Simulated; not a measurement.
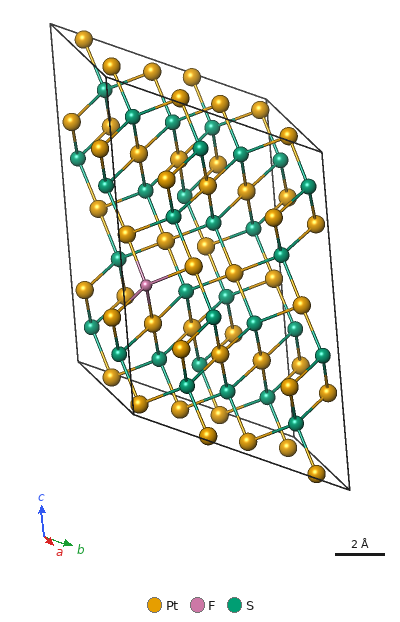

*The structure as given in the input (ball-and-stick view of the cell of the calculation, seen slightly off an axis). An atom can appear more than once, as a periodic image.*

Near neighbours in the periodic cell (some may lie outside the picture): Pt has 4 S at 2.32 to 2.34 Å; Pt has 1 F at 2.33 to 2.34 Å and 3 S at 2.26 to 2.33 Å; F has 4 Pt at 2.33 to 2.34 Å; S has 4 Pt at 2.26 to 2.34 Å.

# Run report: Pt32S31F, single-point calculation (part 1 of 2)

- system: Pt32S31F (defect cell, 64 atoms in the cell)
- method: DFT PBE, scalar-relativistic, plane waves, PAW, spin-polarised

The structure derives from a Materials Project entry.

**The input**
```yaml
crystal:
  lattice:
    - [-6.988923, -6.988923, 0.0]
    - [6.988923, -6.988923, 0.0]
    - [0.0, 6.988923, 12.232588]
  atoms:
    - { symbol: Pt, position: [0.0020658442, 0.2515817846, 0.2503358488] }
    - { symbol: Pt, position: [0.745794733, -0.0030645561, 0.2467762056] }
    - { symbol: Pt, position: [-0.0015276955, 0.2491616927, 0.7511373751] }
    - { symbol: Pt, position: [0.753060227, 0.0039453176, 0.7492991187] }
    - { symbol: Pt, position: [-0.0042305265, 0.7457207299, 0.7492189908] }
    - { symbol: Pt, position: [0.5012578156, 0.2492903537, 0.246840804] }
    - { symbol: Pt, position: [0.7524179212, 0.5031820399, 0.7510676672] }
    - { symbol: Pt, position: [0.0008799899, 0.7531409708, 0.2501303025] }
    - { symbol: Pt, position: [0.2496881096, -0.0013571492, 0.2504265624] }
    - { symbol: Pt, position: [0.4994856294, 0.2493440731, 0.7491449266] }
    - { symbol: Pt, position: [0.7484042565, 0.4973096089, 0.2504298495] }
    - { symbol: Pt, position: [0.2515828504, 0.0022401453, 0.7491989198] }
    - { symbol: Pt, position: [0.4974771232, 0.7483033867, 0.7492553866] }
    - { symbol: Pt, position: [0.2492770385, 0.500246535, 0.7492059111] }
    - { symbol: Pt, position: [0.5032799262, 0.7528551689, 0.2503829083] }
    - { symbol: Pt, position: [0.2496752234, 0.4965936154, 0.2500715936] }
    - { symbol: Pt, position: [0.8778210303, 0.373592032, 0.5032300128] }
    - { symbol: Pt, position: [0.6255765057, 0.129075729, 0.5032795631] }
    - { symbol: Pt, position: [0.8729985896, 0.377321447, 0.000798012] }
    - { symbol: Pt, position: [0.6261809818, 0.1223501441, -0.0009861925] }
    - { symbol: Pt, position: [0.8718943761, 0.8793930617, 0.0008351214] }
    - { symbol: Pt, position: [0.378010113, 0.3731156476, 0.499714851] }
    - { symbol: Pt, position: [0.6264118155, 0.6258468251, 0.0008040361] }
    - { symbol: Pt, position: [0.876828834, 0.8742639006, 0.4997286306] }
    - { symbol: Pt, position: [0.1224053249, 0.1279104478, 0.4996063171] }
    - { symbol: Pt, position: [0.3755937944, 0.3756777238, 0.000925263] }
    - { symbol: Pt, position: [0.6237045559, 0.6267130222, 0.4996456228] }
    - { symbol: Pt, position: [0.1300646985, 0.1220502594, 0.0007263066] }
    - { symbol: Pt, position: [0.3720272768, 0.8762888718, -0.0010784192] }
    - { symbol: Pt, position: [0.1270474251, 0.6232093905, 0.0008702883] }
    - { symbol: Pt, position: [0.3781834912, 0.8740660251, 0.4998620037] }
    - { symbol: Pt, position: [0.1216915967, 0.6253478752, 0.4999809437] }
    - { symbol: F, position: [0.6873202503, 0.1864749553, 0.3753438042] }
    - { symbol: S, position: [0.9374992696, 0.4382583436, 0.8761300056] }
    - { symbol: S, position: [0.6878748982, 0.1883552691, 0.874764681] }
    - { symbol: S, position: [0.9353730378, 0.4344176522, 0.3753856213] }
    - { symbol: S, position: [0.6867657137, 0.6894205173, 0.8752668413] }
    - { symbol: S, position: [0.935117038, 0.9402453532, 0.3746485843] }
    - { symbol: S, position: [0.1883801325, 0.1877962761, 0.3750644436] }
    - { symbol: S, position: [0.4376996126, 0.4380219018, 0.8750204567] }
    - { symbol: S, position: [0.6883710568, 0.6877120893, 0.375011188] }
    - { symbol: S, position: [0.9377365307, 0.9379974542, 0.8750191854] }
    - { symbol: S, position: [0.1888599839, 0.1874063801, 0.875283225] }
    - { symbol: S, position: [0.4406978122, 0.4349793371, 0.374657215] }
    - { symbol: S, position: [0.1858856967, 0.6863123144, 0.8747734006] }
    - { symbol: S, position: [0.4406939, 0.9400483023, 0.3754089608] }
    - { symbol: S, position: [0.1875594752, 0.6871038146, 0.3750012854] }
    - { symbol: S, position: [0.4364211552, 0.9371681311, 0.873947558] }
    - { symbol: S, position: [0.5616956303, 0.0614100084, 0.1236890123] }
    - { symbol: S, position: [0.8128977888, 0.3134402291, 0.6264257882] }
    - { symbol: S, position: [0.5644299695, 0.0645556118, 0.6235239183] }
    - { symbol: S, position: [0.8120960524, 0.3114906435, 0.1251285734] }
    - { symbol: S, position: [0.5632003639, 0.5627953454, 0.6249255073] }
    - { symbol: S, position: [0.8110256542, 0.8163299436, 0.1264619767] }
    - { symbol: S, position: [0.063668377, 0.0629069236, 0.1256007079] }
    - { symbol: S, position: [0.3124022516, 0.3129010861, 0.6244081708] }
    - { symbol: S, position: [0.5637003091, 0.5629126157, 0.125650965] }
    - { symbol: S, position: [0.8124641505, 0.8128964435, 0.6244580366] }
    - { symbol: S, position: [0.0620693103, 0.0639837017, 0.6249356444] }
    - { symbol: S, position: [0.3165806072, 0.3104151573, 0.1264529055] }
    - { symbol: S, position: [0.0585487982, 0.5590236531, 0.6235718246] }
    - { symbol: S, position: [0.3133101399, 0.8126660362, 0.1251476899] }
    - { symbol: S, position: [0.0629523466, 0.5626702833, 0.1261530985] }
    - { symbol: S, position: [0.3115857551, 0.8121964562, 0.6238768928] }
magnetization:
  spin_polarized: true
basis:
  ecutwfc: 420
  fft_grid_basis: typed
kpoints:
  mp_grid: { grid: [1, 1, 1] }
hamiltonian:
  xc: pbe
  pseudopotentials: { kind: paw }
scf:
  occupations: { method: gaussian, width: 0.05 }
  n_extra_bands: 23
output:
  forces: true
  stress: false
  eigenvalues: true
  bader: false
  write_density: false
  volumetric_format: npy
  populations: true
  band_densities:
    - { e_range: [-0.25, 0.25] }
    - { e_range: [-1.2, 0.0] }
    - { e_range: [0.0, 1.2] }
    - { e_range: [-0.03, 0.03] }
    - { e_range: [-0.29, -0.23] }
    - { e_range: [-0.83, -0.43] }
    - { e_range: [0.61, 0.67] }
  dos:
    e_range: [-30, 8]
    de: 0.02
    method: { smearing: { sigma: 0.03, scheme: gaussian } }
    projected: { site_lists: { F: [F], Pt: [Pt], S: [S] } }
checkpoint:
  read: start.run
  write: ck
  compress: false
  write_wavefunctions: false
  write_every: 100000
```

Run on 8 threads of Intel Xeon @ 2.50GHz (Skylake/Cascade Lake), 189 GiB of memory available, shared host.

Launch command:
```bash
dft run input.yaml --threads 8 --pin off --max-ram 16384MiB --backend cpu --events-out ev --progress --plain --runs-dir out
```

**What the program printed**
```
Warning: checkpoint.read: spin seed differs: saved 174b0324781e…, current ec00cef56297…; the loaded state replaces the seed-built initial guess (but the starting_ns of a DFT+U solve that opens without the state's occupation matrices), so the run may converge into the producing seed's basin, or, where the symmetry group that follows from this deck's starting moments and starting_ns does not hold the saved magnetisation, lose that magnetisation at its first build. Where atoms have moved since the state was saved, this difference can also decide whether moments are moved with them. A self-consistent run of this deck without the state starts from its starting moments and, under a DFT+U term, its starting_ns
scf.n_extra_bands = 23 over 385 filled bands (N_el = 769.0): the run solves 408 bands
Engine: dft, x86_64-unknown-linux-gnu
Pseudopotentials: kind: paw
Pseudopotential: Pt, paw, valence charge 18, recommended cutoff 420 eV (normal), Pt.paw
Pseudopotential: F, paw, valence charge 7, recommended cutoff 420 eV (normal), F.paw
Pseudopotential: S, paw, valence charge 6, recommended cutoff 420 eV (normal), S.paw
Functional definition: PBE
  parameter kappa = 0.804
  parameter beta = 0.06672455060314922
  exchange = pbe_x(kappa = kappa, mu = beta*pi^2/3)
  correlation = pbe_c(beta = beta)
Crystal: 64 atoms, lattice volume = 1195.003 Å³
Basis set: ecut = 420 eV, 23349 PW (Γ), exchange–correlation on 144×144×192 points (8 copies of the dense FFT grid, shifted against one another)
Bands: 408, of which v1, the nominal top of the filled ones, is band 385 counted from 1 (384 counted from 0)
Symmetry: 1 space group operations
Space group: P1 (ITA 1), of the structure as read, at distance tolerance 1.1e-4 Å
k-points: 1
Non-local potential: Pt, projectors of the file, l = 0: 3, l = 1: 2, l = 2: 2, l = 3: 1
Non-local potential: F, projectors of the file, l = 0: 2, l = 1: 2, l = 2: 1
Non-local potential: S, projectors of the file, l = 0: 2, l = 1: 2, l = 2: 2
PAW form: soft (Blöchl's): semilocal exchange-correlation on the pseudo side does not see the compensation charge
PAW one-centre angular grid: Pt, 590 points (default); XC on 64 Gauss nodes
PAW one-centre angular grid: F, 110 points (default); XC on 64 Gauss nodes
PAW one-centre angular grid: S, 110 points (default); XC on 64 Gauss nodes
Initial density: read from a saved state, or passed on in memory by an earlier SCF of this step, an earlier step, the calling program or the single point that the run made first
Stability of the state it starts from, as read at its close in the collinear treatment: not read negative (Ritz values of 1 − χ₀K, real part plus size of imaginary part, from 1.0 to 1.2, by its mixing steps under no symmetry); its run was given moments
Initial wavefunctions: pseudopotential atomic-orbital guess
Functional: x = pbe(κ = 0.804, μ = 0.2195149727645171), c = pbe(β = 0.06672455060314922)
iter 1 solved again at ethr=1.14e-7 eV; its pass at ethr=3.10e-3 eV (dr2=8.75e-4 eV) is discarded
SCF iter   1: F=—  HF=-429531.565718 eV  |F-HF|=—  |Δ(HF+E_count)|=         —  Δρ=6.54e-7 (↑6.54e-7 ↓6.53e-7)  dr2=3.86e-8  dr2_m=4.28e-12  M=0.000 μB ∫|m|=0.000 μB  β_m=0.30  ethr=1.14e-7  ⟨swp⟩=4.0  Hψ=5392  notcnv=0
eigensolver tolerance schedule: the retry pair's looser diagonalisation over-reported the residual by 22679.04 of it (diagonalisation noise at 4.97 of the residual, at the tolerance the schedule requests for it); recorded, not acted on — ethr = c·dr2/N_el stays at c = 1.0e-1
preconditioner: auto → Kerker (q_TF=auto, 2.535 Å⁻¹)  [metal: Δε(μ)=0.000 eV  Ē_g=6.430 eV  σ=0.050 eV  W_gap=0.00  n_scr=324 (ndim 8)  ℏωp=24.3 eV  f_vac=0.014  D(μ)=22.57/eV (n_scr^D=114)]
spin=Collinear: Kerker preconditioning applied to the charge; magnetization (m = ρ↑ − ρ↓) channel mixes plain (no charge-response kernel on spin).
SCF iter   2: F=—  HF=-429531.568317 eV  |F-HF|=—  |Δ(HF+E_count)|=   2.60e-3  Δρ=3.67e-7 (↑3.67e-7 ↓3.64e-7)  dr2=1.83e-8  dr2_m=2.27e-12  M=0.000 μB ∫|m|=0.000 μB  β_m=0.45  ethr=5.02e-12  ⟨swp⟩=6.0  Hψ=3524  notcnv=0
SCF iter   3: F=-429531.568317 eV  HF=-429531.568317 eV  |F-HF|=3.73e-9  |Δ(HF+E_count)|=   1.57e-9  Δρ=2.00e-7 (↑2.00e-7 ↓1.98e-7)  dr2=8.81e-9  dr2_m=7.32e-13  M=0.000 μB ∫|m|=0.000 μB  ethr=2.38e-12  ⟨swp⟩=1.0  Hψ=2010  notcnv=0
SCF 1 converged in 3 iterations: F = -429531.568317 eV  dr2 = 8.81e-9
  greatest PAW one-centre occupation: 1.000 electrons in one spin orbital (limit 2), on the Pt atom at site 2 (counted from 0), in its partial waves of l = 0
NSCF: frozen V_eff on 1 k-points
SCF converged after 3 iterations
Magnetization: 0.0000 μB (384.5000 up, 384.5000 down)
Absolute magnetization: 0.0000 μB (∫|ρ↑−ρ↓|, with the PAW one-centre terms)
Spin contamination: 0.0000 ħ² per cell (⟨S²⟩ above its minimum at these occupations)
Per-site moments (μB) at R_I (Å): [(3.9258993784485484e-7, 0.9570900718440416), (9.705202570457236e-7, 0.9333107417577876), (1.9182810560180696e-7, 0.956527491682173), (2.952814477239449e-7, 0.9584097749649945), (2.992137073233003e-7, 0.9583277491684432), (9.775913085769173e-7, 0.9334132346775758), (1.9248010744078753e-7, 0.9571388734293659), (2.504288650649036e-7, 0.9599960654324188), (3.944547293578149e-7, 0.9570680392427877), (3.040838246686733e-7, 0.9582771213572097), (3.995203116851388e-7, 0.9573079361989717), (1.831346212502871e-7, 0.9568319613277101), (1.8259630791037445e-7, 0.9566014644304052), (3.072325980814427e-7, 0.9581055285399456), (3.983848984939744e-7, 0.9571234438308085), (2.508808790035429e-7, 0.959999714689358), (9.726222070864833e-7, 0.9333499086588086), (9.519535194912253e-7, 0.9331867985855201), (1.8247811679236544e-7, 0.9569357665977885), (1.9163080573622922e-7, 0.9569484473508277), (2.9835406527959197e-7, 0.9584055056191519), (3.9827545145273223e-7, 0.9571004257048953), (3.066223041949532e-7, 0.9583152047849688), (3.9477981966765405e-7, 0.9568671892563865), (3.985326404618027e-7, 0.9572687594122358), (3.0668266062098786e-7, 0.9581837631723306), (3.9315728049642445e-7, 0.9572501167444285), (2.9833966890974803e-7, 0.9583580628476733), (1.9212460394907622e-7, 0.9571189167869673), (1.8345279055985725e-7, 0.9564595692713367), (2.5051551968961033e-7, 0.9599991324842), (2.5150115643662664e-7, 0.9598137684449889), (1.4649776818516249e-7, 0.9613983687284994), (2.4378729680761543e-8, 0.9564595692713367), (-2.889421598102759e-9, 0.957065625136487), (4.286982892234016e-8, 0.9572416117552259), (-3.1966674475769914e-9, 0.9572596121841245), (4.2566684710833337e-8, 0.9568671892563865), (3.858056697073447e-8, 0.9570900718440416), (7.601440925885131e-9, 0.9615343684338689), (3.884440859966326e-8, 0.9571234438308085), (8.780682036881589e-9, 0.9612645580299786), (-3.3067069133790425e-9, 0.9568694410813291), (4.279999205386111e-8, 0.9571004257048953), (-2.673753853549637e-9, 0.9572538706635932), (4.340627484771763e-8, 0.9570680392427877), (1.8927642004367306e-8, 0.9632784884503744), (2.4426049185950945e-8, 0.9566014644304052), (1.7571649823070485e-8, 0.9480516428455773), (1.9056545830976998e-8, 0.9481131888507321), (1.8928016150906488e-7, 0.9331867985855201), (2.4129781392925933e-8, 0.9577394101813745), (2.538905818679506e-8, 0.9578030925168626), (1.9351642081953268e-7, 0.9333107417577876), (1.890807258167474e-8, 0.9575002619174957), (2.377587341558041e-8, 0.9576075240755655), (2.239978662864356e-8, 0.9577513731934505), (2.0085485584761176e-8, 0.9574429384889862), (2.4593873720938528e-8, 0.9579941737760167), (1.9447356640283544e-7, 0.9334132346775758), (1.9334329381748186e-7, 0.9333499086588086), (2.454435139030237e-8, 0.9578489232508497), (-1.0153351420537877e-8, 0.9585690142700447), (-1.0704071023285816e-8, 0.9585950967869078)]
Free energy (F): -429531.568317 eV
Harris-Foulkes:  -429531.568317 eV  (|F-HF|=3.73e-9)
Internal energy: -429531.540107 eV  (E = F + TS)
E sigma→0 (E₀):  -429531.554212 eV
Entropy (-TS):   -0.028209 eV (-0.441 meV/atom)
Fermi energy:    12.415433 eV
```

The run behind this (64 atoms in its input, 3 SCF iterations) took 3 min (wall time) on 8 threads of Intel Xeon at 2.5 GHz (Skylake/Cascade Lake). The machine was shared, and the program was a development build.
